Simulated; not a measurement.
# GdNi₂As₂: which moments are parallel?

GdNi₂As₂, tetragonal, space group I4/mmm (No. 139). Collinear spins, PBEsol+U. Red arrows stand for moments up, blue ones for moments down; the arrows' direction in space is only a way to draw them. Other atoms are drawn small. Thin lines mark a cell that repeats in the calculation.

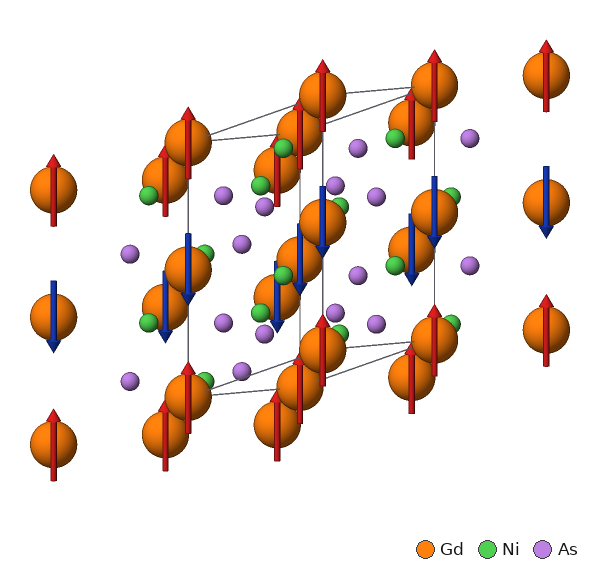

The Gd atoms carry 7.09 μB each, as the program attributes them to the atoms. Counted once each, as many moments point up as down, so the order is antiferromagnetic; the picture shows some atoms more than once. Seen from any one Gd atom, of the 4 Gd at 4.03 Å, 2 are parallel and 2 antiparallel; of the 12 Gd at 5.70 Å, 4 are parallel and 8 antiparallel. One run doesn't tell whether another order has a lower energy.

Cost of the run (SCF, PBEsol+U, spin-polarised, GdNi2As2, 10 atoms, k-mesh 14×7×14, cutoff 420 eV): 2.3 min of wall time on 4 threads of AMD EPYC 9R45 (Zen 5), shared host.
